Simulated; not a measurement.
**LiC: band edges against volume**

Aim: follow the gap, extrema and masses of LiC with volume.

Program: an electronic-structure code. Level of theory: DFT PBEsol, scalar-relativistic, plane waves, PAW. Results are calculated unless marked as measured.

### 1. Set-up

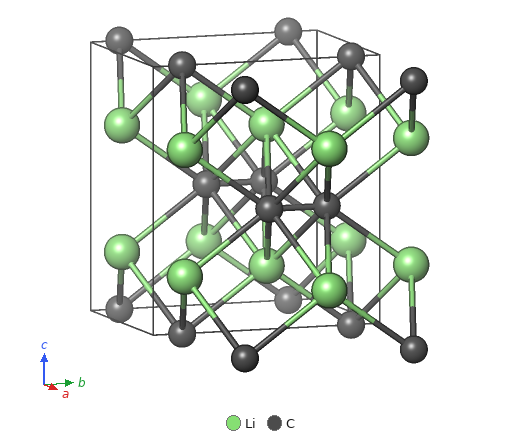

The cell as given, slightly off an axis (lithium green, carbon dark grey). 2×1×1 cells are drawn. This picture shows the conventional cell, with its axes. Some periodic images of atoms are drawn too.

As a file:

```cif
data_structure
_symmetry_space_group_name_H-M 'Immm'
_symmetry_Int_Tables_number 71
_cell_length_a 3.6520
_cell_length_b 4.8312
_cell_length_c 5.4344
_cell_angle_alpha 90.000
_cell_angle_beta 90.000
_cell_angle_gamma 90.000
_cell_volume 95.88
loop_
_atom_site_label
_atom_site_type_symbol
_atom_site_symmetry_multiplicity
_atom_site_Wyckoff_symbol
_atom_site_fract_x
_atom_site_fract_y
_atom_site_fract_z
_atom_site_occupancy
Li1 Li 4 j 0.50000 0.00000 0.73600 1
C1 C 4 g 0.50000 0.62690 0.50000 1
```

### 2. The cell as tabulated

The cell keeps its given size, so that the results do not carry the functional's error in volume. The ions relax in it.

input.yaml

```yaml
crystal:
  lattice:
    - [-1.826, 2.4156, 2.7172]
    - [1.826, -2.4156, 2.7172]
    - [1.826, 2.4156, -2.7172]
  atoms:
    - { symbol: Li, position: [0.736, 0.236, 0.5] }
    - { symbol: Li, position: [0.264, 0.764, 0.5] }
    - { symbol: C, position: [0.1269, 0.0, 0.1269] }
    - { symbol: C, position: [0.8731, 0.0, 0.8731] }
kpoints:
  mp_grid: { grid: [8, 8, 8] }
hamiltonian:
  xc: pbesol
scf:
  occupations: { method: gaussian, width: 0.02 }
output:
  forces: true
  stress: true
  eigenvalues: true
  populations: true
relax:
  adjacent_minimum: "off"
  f_tol: 0.001
  max_steps: 60
```

The run is started by

```console
dft run input.yaml --threads 4 --pin off --max-ram 8192MiB --backend cpu --events-out ev --progress --plain --runs-dir out
```

Numbers of over 12 decimals in the logs are rounded to 6 here.

The program printed:

```text
Warning: output.stress: scf.convergence.dr2_threshold = 1e-9 eV (the default of a walk held to its f_tol) is looser than the 4e-10 eV advised for a printed stress (1e-10 eV for each atom of the cell: 4). What an SCF threshold leaves in a stress goes as its square root, and in the free energy as the threshold itself, and one threshold admits the most on a small cell: [figures from the program's tests cut] Every solve  [...]
Engine: dft, aarch64-unknown-linux-gnu
Pseudopotentials: kind: paw
Pseudopotential: Li, paw, valence charge 3, recommended cutoff 420 eV (normal), Li.paw
Pseudopotential: C, paw, valence charge 4, recommended cutoff 420 eV (normal), C.paw
Functional definition: PBEsol
  exchange = pbesol_x
  correlation = pbesol_c
Crystal: 4 atoms, lattice volume = 47.941 Å³
Basis set: ecut = 420 eV, 923 PW (Γ), exchange–correlation on 60×60×60 points (8 copies of the dense FFT grid, shifted against one another)
Bands: 11, of which v1, the nominal top of the filled ones, is band 7 counted from 1 (6 counted from 0)
Symmetry: 8 space group operations
Space group: Immm (ITA 71), of the structure as read, at distance tolerance 3.6e-5 Å
k-points: 95 of 512
Non-local potential: Li, projectors of the file, l = 0: 3, l = 1: 2, l = 2: 1
Non-local potential: C, projectors of the file, l = 0: 2, l = 1: 2, l = 2: 1
PAW form: soft (Blöchl's): semilocal exchange-correlation on the pseudo side does not see the compensation charge
PAW frozen core: C, regenerated for the run's functional, and the local potential with it (the file was generated under x = pbe(κ = 0.804, μ = 0.219515), c = pbe(β = 0.066725))
PAW one-centre angular grid: Li, 110 points (default); XC on 64 Gauss nodes
PAW one-centre angular grid: C, 110 points (default); XC on 64 Gauss nodes
Initial density: superposition of atomic densities (neutral atoms: chi_scale 0, normalization atom), corrected by the library's trained network
Initial wavefunctions: pseudopotential atomic-orbital guess
Functional: x = pbesol(κ = 0.804, μ = 0.123457), c = pbesol(β = 0.046)
SCF iter   1: F=—  HF=-899.063737 eV  |F-HF|=—  |Δ(HF+E_count)|=         —  Δρ=5.72e-3  dr2=2.01e-2  ethr=1.77e-3  ⟨swp⟩=5.5  Hψ=5818  notcnv=0
preconditioner: auto → none  [insulator: Δε(μ)=3.374 eV  Ē_g=10.963 eV  σ=0.020 eV  W_gap=1.00  n_scr=12 (ndim 8)  ℏωp=17.0 eV  f_vac=0.013  D(μ)=0.00/eV (n_scr^D=0)  ε∞_Penn≈3.4]
SCF iter   2: F=—  HF=-899.058734 eV  |F-HF|=—  |Δ(HF+E_count)|=   5.00e-3  Δρ=1.39e-3  dr2=6.66e-4  ethr=1.44e-4  ⟨swp⟩=2.5  Hψ=2561  notcnv=0
SCF iter   3: F=—  HF=-899.058802 eV  |F-HF|=—  |Δ(HF+E_count)|=   6.79e-5  Δρ=5.17e-4  dr2=8.29e-5  ethr=4.76e-6  ⟨swp⟩=3.0  Hψ=2063  notcnv=0
SCF iter   4: F=—  HF=-899.058894 eV  |F-HF|=—  |Δ(HF+E_count)|=   9.27e-5  Δρ=2.14e-4  dr2=1.51e-5  ethr=5.92e-7  ⟨swp⟩=2.4  Hψ=1652  notcnv=0
SCF iter   5: F=—  HF=-899.058915 eV  |F-HF|=—  |Δ(HF+E_count)|=   2.10e-5  Δρ=4.21e-5  dr2=6.26e-7  ethr=1.08e-7  ⟨swp⟩=2.1  Hψ=1681  notcnv=0
SCF iter   6: F=-899.058917 eV  HF=-899.058917 eV  |F-HF|=9.42e-9  |Δ(HF+E_count)|=   1.19e-6  Δρ=4.66e-6  dr2=8.38e-9  ethr=7.14e-10  ⟨swp⟩=6.0  Hψ=4894  notcnv=0
SCF 1 converged in 6 iterations: F = -899.058917 eV  dr2 = 8.38e-9
  greatest PAW one-centre occupation: 1.000 electrons in one spin orbital (limit 2), on the Li atom at site 1 (counted from 0), in its partial waves of l = 0
relax step   1: F+E_penalty+E_count = -899.05891666 eV  Δ(F+E_penalty+E_count) = +0.000e0 eV  max|allowed force component| = 2.740e0 eV/Å  Δτ_max = 0.0000 Å  (6 SCF iters, dr2 threshold 1.00e-7 eV, accepted)
Initial density: handed on by an earlier stage of this run
Initial wavefunctions: those handed on with the density
iter 1 solved again at ethr=1.30e-4 eV; its pass at ethr=3.10e-3 eV (dr2=1.82e-2 eV) is discarded
SCF iter   1: F=—  HF=-899.107972 eV  |F-HF|=—  |Δ(HF+E_count)|=         —  Δρ=6.51e-3  dr2=1.97e-2  ethr=1.30e-4  ⟨swp⟩=1.5  Hψ=4818  notcnv=0
preconditioner: auto → none  [insulator: Δε(μ)=3.195 eV  Ē_g=10.830 eV  σ=0.020 eV  W_gap=1.00  n_scr=12 (ndim 8)  ℏωp=17.0 eV  f_vac=0.010  D(μ)=0.00/eV (n_scr^D=0)  ε∞_Penn≈3.5]
SCF iter   2: F=—  HF=-899.101396 eV  |F-HF|=—  |Δ(HF+E_count)|=   6.58e-3  Δρ=1.90e-3  dr2=8.80e-4  ethr=1.30e-4  ⟨swp⟩=2.1  Hψ=1794  notcnv=0
SCF iter   3: F=—  HF=-899.101239 eV  |F-HF|=—  |Δ(HF+E_count)|=   1.57e-4  Δρ=4.00e-4  dr2=2.30e-5  ethr=6.29e-6  ⟨swp⟩=2.0  Hψ=1507  notcnv=0
iter 4 did not close the SCF: its close was put off for the readings that it lacked (scf_convergence_deferred on its scf_iter line)
SCF iter   4: F=-899.101251 eV  HF=-899.101251 eV  |F-HF|=3.58e-7  |Δ(HF+E_count)|=   1.21e-5  Δρ=4.52e-5  dr2=2.95e-7  ethr=1.64e-7  ⟨swp⟩=2.3  Hψ=1473  notcnv=0
iter 5 did not close the SCF: its close was put off for the readings that it lacked (scf_convergence_deferred on its scf_iter line)
SCF iter   5: F=-899.101251 eV  HF=-899.101251 eV  |F-HF|=6.19e-9  |Δ(HF+E_count)|=   4.08e-7  Δρ=5.59e-6  dr2=1.12e-8  ethr=2.11e-9  ⟨swp⟩=2.0  Hψ=1512  notcnv=0
SCF iter   6: F=-899.101251 eV  HF=-899.101251 eV  |F-HF|=2.83e-10  |Δ(HF+E_count)|=   3.18e-9  Δρ=1.75e-6  dr2=6.66e-10  ethr=7.97e-11  ⟨swp⟩=1.0  Hψ=2852  notcnv=0
SCF 2 converged in 6 iterations: F = -899.101251 eV  dr2 = 6.66e-10
relax step   2: F+E_penalty+E_count = -899.10125141 eV  Δ(F+E_penalty+E_count) = -4.233e-2 eV  max|allowed force component| = 3.487e-1 eV/Å  Δτ_max = 0.0139 Å  (6 SCF iters, dr2 threshold 1.00e-4 eV, accepted)
SCF iter   1: F=—  HF=-899.102190 eV  |F-HF|=—  |Δ(HF+E_count)|=         —  Δρ=9.54e-4  dr2=4.40e-4  ethr=1.64e-5  ⟨swp⟩=2.0  Hψ=3417  notcnv=0
preconditioner: auto → none  [insulator: Δε(μ)=3.231 eV  Ē_g=10.867 eV  σ=0.020 eV  W_gap=1.00  n_scr=12 (ndim 8)  ℏωp=17.0 eV  f_vac=0.010  D(μ)=0.00/eV (n_scr^D=0)  ε∞_Penn≈3.4]
SCF iter   2: F=—  HF=-899.102018 eV  |F-HF|=—  |Δ(HF+E_count)|=   1.72e-4  Δρ=2.52e-4  dr2=1.50e-5  ethr=3.14e-6  ⟨swp⟩=2.3  Hψ=2231  notcnv=0
iter 3 did not close the SCF: its close was put off for the readings that it lacked (scf_convergence_deferred on its scf_iter line)
SCF iter   3: F=-899.102015 eV  HF=-899.102015 eV  |F-HF|=2.05e-7  |Δ(HF+E_count)|=   2.86e-6  Δρ=6.27e-5  dr2=5.39e-7  ethr=1.07e-7  ⟨swp⟩=2.0  Hψ=1517  notcnv=0
iter 4 did not close the SCF: its close was put off for the readings that it lacked (scf_convergence_deferred on its scf_iter line)
SCF iter   4: F=-899.102015 eV  HF=-899.102015 eV  |F-HF|=1.59e-9  |Δ(HF+E_count)|=   2.25e-7  Δρ=3.04e-6  dr2=2.15e-9  ethr=3.85e-9  ⟨swp⟩=2.2  Hψ=1370  notcnv=0
iter 5 did not close the SCF: its close was put off for the readings that it lacked (scf_convergence_deferred on its scf_iter line)
SCF iter   5: F=-899.102015 eV  HF=-899.102015 eV  |F-HF|=1.25e-10  |Δ(HF+E_count)|=   2.21e-9  Δρ=7.25e-7  dr2=2.00e-10  ethr=1.53e-11  ⟨swp⟩=2.3  Hψ=1574  notcnv=0
SCF iter   6: F=-899.102015 eV  HF=-899.102015 eV  |F-HF|=5.68e-13  |Δ(HF+E_count)|=  6.90e-11  Δρ=1.37e-7  dr2=4.04e-12  ethr=1.43e-12  ⟨swp⟩=1.0  Hψ=2850  notcnv=0
SCF 3 converged in 6 iterations: F = -899.102015 eV  dr2 = 4.04e-12
relax step   3: F+E_penalty+E_count = -899.10201498 eV  Δ(F+E_penalty+E_count) = -7.636e-4 eV  max|allowed force component| = 2.350e-2 eV/Å  Δτ_max = 0.0021 Å  (6 SCF iters, dr2 threshold 7.60e-6 eV, accepted)
[...]
relax step   4: F+E_penalty+E_count = -899.10202106 eV  Δ(F+E_penalty+E_count) = -6.079e-6 eV  max|allowed force component| = 7.300e-4 eV/Å  Δτ_max = 0.0006 Å  (6 SCF iters, dr2 threshold 3.45e-8 eV, accepted)
iter 1 solved again at ethr=4.85e-12 eV; its pass at ethr=3.10e-3 eV (dr2=6.80e-10 eV) is discarded
SCF iter   1: F=—  HF=-899.102047 eV  |F-HF|=—  |Δ(HF+E_count)|=         —  Δρ=1.34e-6  dr2=7.10e-10  ethr=4.85e-12  ⟨swp⟩=2.0  Hψ=4745  notcnv=0
iter 2 did not close the SCF: its close was put off for the readings that it lacked (scf_convergence_deferred on its scf_iter line)
SCF iter   2: F=-899.102021 eV  HF=-899.102021 eV  |F-HF|=1.54e-10  |Δ(HF+E_count)|=   2.55e-5  Δρ=8.78e-7  dr2=4.10e-10  ethr=4.85e-12  ⟨swp⟩=3.2  Hψ=2038  notcnv=0
iter 3 did not close the SCF: its close was put off for the readings that it lacked (scf_convergence_deferred on its scf_iter line)
SCF iter   3: F=-899.102021 eV  HF=-899.102021 eV  |F-HF|=2.03e-11  |Δ(HF+E_count)|=  1.90e-11  Δρ=5.19e-7  dr2=1.27e-10  ethr=2.93e-12  ⟨swp⟩=1.0  Hψ=1052  notcnv=0
iter 4 did not close the SCF: its close was put off for the readings that it lacked (scf_convergence_deferred on its scf_iter line)
SCF iter   4: F=-899.102021 eV  HF=-899.102021 eV  |F-HF|=5.46e-12  |Δ(HF+E_count)|=  1.05e-11  Δρ=2.86e-7  dr2=3.27e-11  ethr=1.00e-12  ⟨swp⟩=1.4  Hψ=1208  notcnv=0
iter 5 did not close the SCF: its close was put off for the readings that it lacked (scf_convergence_deferred on its scf_iter line)
SCF iter   5: F=-899.102021 eV  HF=-899.102021 eV  |F-HF|=3.87e-12  |Δ(HF+E_count)|=  5.91e-12  Δρ=2.30e-7  dr2=2.11e-11  ethr=1.00e-12  ⟨swp⟩=1.0  Hψ=1045  notcnv=0
SCF iter   6: F=-899.102021 eV  HF=-899.102021 eV  |F-HF|=1.59e-12  |Δ(HF+E_count)|=  6.59e-12  Δρ=1.49e-7  dr2=8.72e-12  ethr=1.00e-12  ⟨swp⟩=2.0  Hψ=2702  notcnv=0
SCF 5 converged in 6 iterations: F = -899.102021 eV  dr2 = 8.72e-12
relax step   5: F+E_penalty+E_count = -899.10202106 eV  Δ(F+E_penalty+E_count) = +2.842e-12 eV  max|allowed force component| = 7.304e-4 eV/Å  Δτ_max = 0.0000 Å  (6 SCF iters, accepted)
SCF converged after 6 iterations
Free energy (F): -899.102021 eV
Harris-Foulkes:  -899.102021 eV  (|F-HF|=1.59e-12)
Internal energy: -899.102021 eV  (E = F + TS)
E sigma→0 (E₀):  -899.102021 eV
Fermi energy:    2.545160 eV
--- Per-component energies (eV) ---
  E_band       = -195.010934
  E_kinetic    = 216.318116
  E_local      = -534.403374  (includes V_loc(G=0)·N_el)
  E_nonlocal   = -9.891253
  E_hartree    = 156.289030
  E_xc         = -114.735475
  E_vxc        = -143.573761  (∫ρ·V_xc dr)
  E_paw        = -229.210308  (= ΣΔE_a)
  E_vpaw       = -36.038801  (= ΣTr[D̂ρ^β])
  E_aug_tail   = 0.000046  (compensation charges beyond the density's cutoff)
  E_ewald      = -383.511004
  E_core_change = 0.042201  (= ΣΔE_core)
  E_smearing   = -0.000000  (= −TS)
  E_closure    = -0.000000  (closes the sum)
  Σ components = -899.102021   (vs F -899.102021, Δ=0.00e0)
--- Forces (eV/Å), atoms counted from 1 ---
  atom   1  Li     0.00000000     0.00000000    -0.00073040
  atom   2  Li    -0.00000000    -0.00000000     0.00073040
  atom   3  C     -0.00000000     0.00013933     0.00000000
  atom   4  C      0.00000000    -0.00013933    -0.00000000
  max |Σ_I F_I| component: 3.50e-18 eV/Å
--- Stress (GPa, compression-positive) ---
       -1.917578       0.000000       0.000000
        0.000000      -1.315175      -0.000000
        0.000000      -0.000000      -2.317401
  P = ⅓ Tr σ = -1.8501 GPa (-18.501 kbar)
--- Band table (eV; the first three rows and the last of 95) ---
  k-point 0: bands = [... 3 lower, -1.2877, -0.9530, 0.4892, 0.6106, 4.1646, 7.3361, 8.3658, 10.5389]
  k-point 1: bands = [... 3 lower, -1.7380, -0.5077, 0.2929, 0.4298, 4.4915, 6.8054, 8.6371, 10.3246]
  k-point 2: bands = [... 3 lower, -2.1571, -0.5018, -0.1013, 0.4352, 5.2398, 5.6043, 9.2987, 10.6175]
  k-point 94: bands = [... 3 lower, -2.9883, -1.2266, -0.2311, 0.0239, 7.8950, 8.4845, 8.5418, 10.1252]
--- Relaxed structure (5 steps of the walk, 5 accepted, 0 SCFs on fresh bases) ---
  F+E_penalty+E_count = -899.10202106 eV   max|allowed force component| = 7.304e-4 eV/Å
  atoms:
    - { symbol: Li, position: [0.738279, 0.238279, 0.5] }
    - { symbol: Li, position: [0.261721, 0.761721, 0.500000] }
    - { symbol: C, position: [0.130223, 0, 0.130223] }
    - { symbol: C, position: [0.869777, 0, 0.869777] }
--- Löwdin populations: 4 sites ---
  site symbol       q [e]
     0     Li      2.3160
     1     Li      2.3160
     2      C      4.6233
     3      C      4.6233
  spilling = 0.008677 (of n_electrons = 14.000000)
```

Run time: 3.6 s. Hardware: 4 threads of Arm Neoverse V2, shared host; peak memory 0.36 GiB; 13 s of CPU time.

Relaxation path:

```tsv
step	energy less that of the first step (eV)	largest force component (eV/Å)
1	0.0000	2.7403
2	-0.0423	0.3487
3	-0.0431	0.0235
4	-0.0431	0.0007
5	-0.0431	0.0007
```

Forces are held to the 8 operations that the run works with; a distortion that breaks them can't arise in this run.

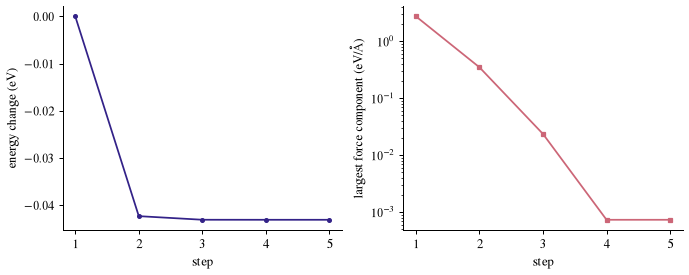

Energy and largest force along the relaxation.

The atoms that moved most (Å):

```tsv
atom	dx	dy	dz	length
C3	0.000	0.016	0.000	0.016
C4	0.000	-0.016	0.000	0.016
Li1	0.000	0.000	0.012	0.012
Li2	0.000	0.000	-0.012	0.012
```

The relaxed structure:

```cif
data_structure
_symmetry_space_group_name_H-M 'P 1'
_symmetry_Int_Tables_number 1
_cell_length_a 4.0685
_cell_length_b 4.0685
_cell_length_c 4.0685
_cell_angle_alpha 126.665
_cell_angle_beta 107.155
_cell_angle_gamma 96.195
_cell_volume 47.94
loop_
_atom_site_label
_atom_site_type_symbol
_atom_site_fract_x
_atom_site_fract_y
_atom_site_fract_z
_atom_site_occupancy
Li1 Li 0.73828 0.23828 0.50000 1
Li2 Li 0.26172 0.76172 0.50000 1
C3 C 0.13022 0.00000 0.13022 1
C4 C 0.86978 0.00000 0.86978 1
```

Numbers from this step:

```yaml
free_energy: -899.1020 eV
pressure: -1.850 GPa
energy_per_atom: -224.7755 eV
volume_per_atom: 11.99 Å³
vbm_k: 0.25, 0.25, 0.25
cbm_k: 0, 0, 0
gap_on_the_ground_state_mesh: 3.239 eV
direct_gap_on_the_ground_state_mesh: 3.554 eV
```

The relaxation ends 11 meV an atom lower, with a largest force component of 7.3e-4 eV/Å.

### 3. Another volume, V/V0 1.06

The geometry is relaxed under the constraints or the target pressure that the input names.

The next volume of the series.

The cell differs from the one that the last finished run ended in (a 4.068 → 4.148 Å, b 4.068 → 4.148 Å, c 4.068 → 4.148 Å).

input.yaml

```yaml
crystal:
  lattice:
    - [-1.8618130137, 2.4629767338, 2.7704919611]
    - [1.8618130137, -2.4629767338, 2.7704919611]
    - [1.8618130137, 2.4629767338, -2.7704919611]
  atoms:
    - { symbol: Li, position: [0.738279327, 0.238279327, 0.5] }
    - { symbol: Li, position: [0.261720673, 0.761720673, 0.5] }
    - { symbol: C, position: [0.1302225064, 0.0, 0.1302225064] }
    - { symbol: C, position: [0.8697774936, 0.0, 0.8697774936] }
kpoints:
  mp_grid: { grid: [8, 8, 8] }
hamiltonian:
  xc: pbesol
scf:
  occupations: { method: gaussian, width: 0.02 }
output:
  forces: true
  stress: true
  eigenvalues: true
relax:
  adjacent_minimum: "off"
  f_tol: 0.001
  max_steps: 60
  cell: { stress_tol: 0.02, fix: [volume] }
```

The program printed:

```text
[...]
Crystal: 4 atoms, lattice volume = 50.817 Å³
Basis set: ecut = 420 eV, 999 PW (Γ), exchange–correlation on 60×60×60 points (8 copies of the dense FFT grid, shifted against one another)
Bands: 11, of which v1, the nominal top of the filled ones, is band 7 counted from 1 (6 counted from 0)
Symmetry: 8 space group operations
[...]
k-points: 95 of 512
[...]
cell:  # Å, volume = 50.8175 Å³
    - [-1.875884, 2.452914, 2.760991]
    - [1.875884, -2.452914, 2.760991]
    - [1.875884, 2.452914, -2.760991]
  atoms:
    - { symbol: Li, position: [0.737589, 0.237589, 0.500000] }
    - { symbol: Li, position: [0.262411, 0.762411, 0.500000] }
    - { symbol: C, position: [0.128467, 0, 0.128467] }
    - { symbol: C, position: [0.871533, 0, 0.871533] }
[key lines of the parts left out:]
SCF converged after 4 iterations
Free energy (F): -899.051147 eV
Fermi energy:    2.279671 eV
P = ⅓ Tr σ = -3.7074 GPa (-37.074 kbar)
```

It took 6.9 s on 4 threads; peak memory 0.36 GiB; 25 s of CPU time.

The steps of the relaxation:

```tsv
step	energy less that of the first step (eV)	largest force component (eV/Å)	pressure (GPa)	volume (Å³)
1	0.0000	1.5893	-5.75	50.82
2	-0.0183	0.2747	-4.09	50.82
3	-0.0189	0.0267	-3.70	50.82
4	-0.0189	0.0056	-3.72	50.82
5	-0.0189	0.0021	-3.72	50.82
6	-0.0189	0.0000	-3.72	50.82
7*	-0.0190	0.0004	-3.71	50.82
8	-0.0190	0.0001	-3.71	50.82
9*	-0.0190	0.0000	-3.71	50.82
```

Relaxation steps marked * repeat the geometry before them on a plane-wave basis chosen anew for their cell, so energy and pressure can jump there.

Forces are held to the 8 operations that the run works with; a distortion that breaks them can't arise in this run.

```tsv
conventional cell, symmetrised	before	after	change
a (Å)	3.724	3.752	+0.8 %
b (Å)	4.926	4.906	-0.4 %
c (Å)	5.541	5.522	-0.3 %
volume (Å³/atom)	12.70	12.70	-0.0 %
```

The relaxation ends with a largest force component of 3.0e-5 eV/Å.

(Part 1 of 4 ends here.)

[Launcher and loader lines and one remark on files are left out of these logs.]

[Logs are printed without paths, hosts, clocks, repeated set-up lines and the standing remarks that a program may print on its own settings, such as how far it seeks lower states.]

[Hosts, paths, dates, database ids (printed as entryN), source tags and the programs' standing remarks are cut or masked in the printed files.]
